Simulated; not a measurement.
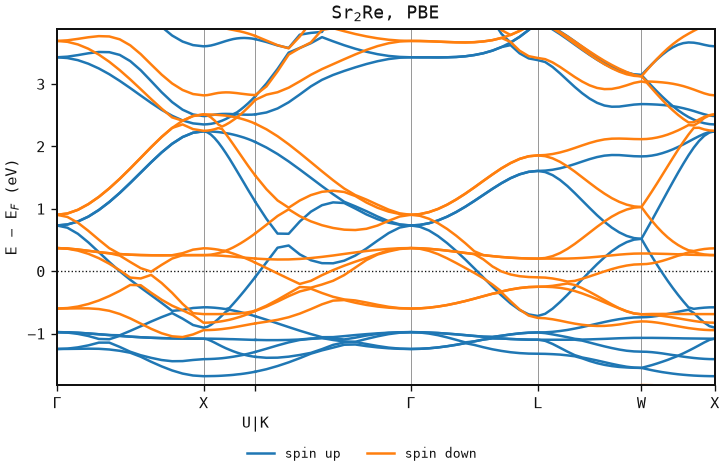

Band structure. Energies are counted from the Fermi level.

> Which Bravais lattice do the labels of the path belong to?

A face-centred cubic lattice: the path Γ–X–U|K–Γ–L–W–X runs through the special points of its Brillouin zone.

System: Sr₂Re, space group Fm-3m, 3 atoms in the cell.

```
Sr Re
1.0
     0.00000    3.77217    3.77217
     3.77217    0.00000    3.77217
     3.77217    3.77217    0.00000
Sr Re
2 1
Cartesian
  1.8861 1.8861 1.8861
  5.6583 5.6583 5.6583
  0.0000 0.0000 0.0000
```

DFT PBE, scalar-relativistic, plane waves, PAW, spin-polarised, 10×10×10 k mesh, 420 eV cutoff, Gaussian smearing of 0.1 eV.

> Metal, semiconductor or insulator?

A metal: 1 spin-up and 2 spin-down bands cross the Fermi level along this path.

> Which levels at L lie nearest to the Fermi level?

At L the nearest levels lie 0.10 eV below and 0.20 eV above the Fermi level.

The structure is an invented one, so it need not be a known or stable phase. Spin-orbit coupling is left out, which matters for Re.

Time and hardware: the run behind this (3 atoms in its input, 3 SCF iterations) took 31 s on one thread of Intel Xeon 6975P-C (Granite Rapids), with a peak memory of 0.53 GiB. The host was shared, so the time is rough. The program was a development build.
